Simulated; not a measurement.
# The refractive index n and extinction coefficient k of TlBr

TlBr (space group Pm3̄m, No. 221), with a = 3.980 Å. The response was computed with PBE, from independent transitions between the bands, on a mesh of 8 × 8 × 8 k-points, with Gaussian lines of 0.25 eV full width. The curves follow from the dielectric function.

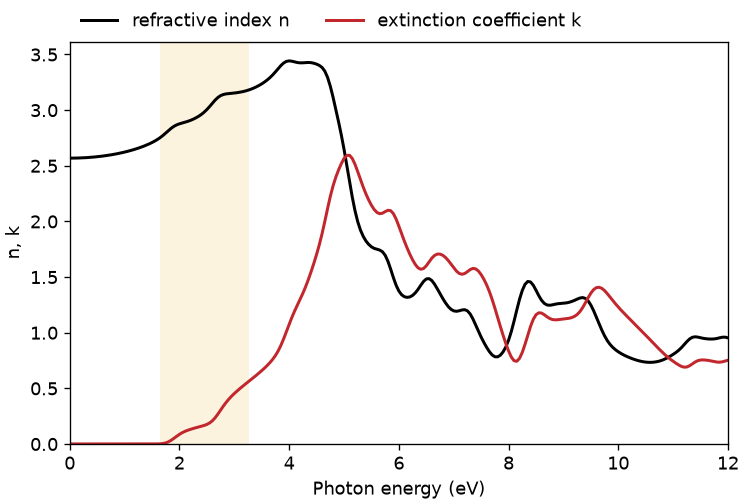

Far below the gap n is 2.57, and at 1 eV it has grown to 2.62. The smallest vertical gap on the mesh is 1.86 eV. n is largest at 4.0 eV, with 3.44. k, which sets how fast the wave dies away, is largest at 5.1 eV (2.59). Visible light is shaded.

Weak waves in the curves can still stem from the k-mesh. The attraction between electron and hole is left out; it would move strength to lower energies. Local fields are left out too. PBE as a rule gives too small a gap, while the missing spin–orbit coupling, sizeable for Tl, as a rule widens it.

The run (SCF and optical response, PBE, TlBr, 2 atoms, k-mesh 6×6×6, cutoff 420 eV, dense mesh 8×8×8) took 6.3 s on 4 threads of Arm Neoverse V1, shared host.
